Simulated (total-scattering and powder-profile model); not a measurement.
# A simulated diffractometer scan of HgS

HgS in the cubic space group Fm3̄m, with a = 5.582 Å (computed by DFT). The scan is simulated, not measured: kinematic lines for Co Kα₁ and Kα₂ radiation, an instrument's peak width, crystallites of 25 nm and a microstrain of 0.1 %, a background and counting noise; each point is the mean of eight steps.

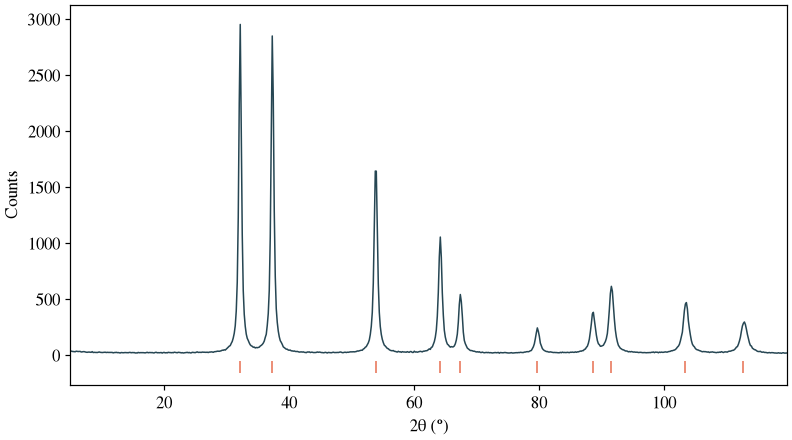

The ticks mark the lines that reach 0.4 % of the strongest; all ten that reach 3 % of the strongest form maxima of their own. The highest peak, at 32.26°, is (111) with d = 3.223 Å. Kα₂ sets a second peak of half the height beside each line, 0.37° higher for (511) at 112.8°, where a line is 1.05° wide, so that the two merge.
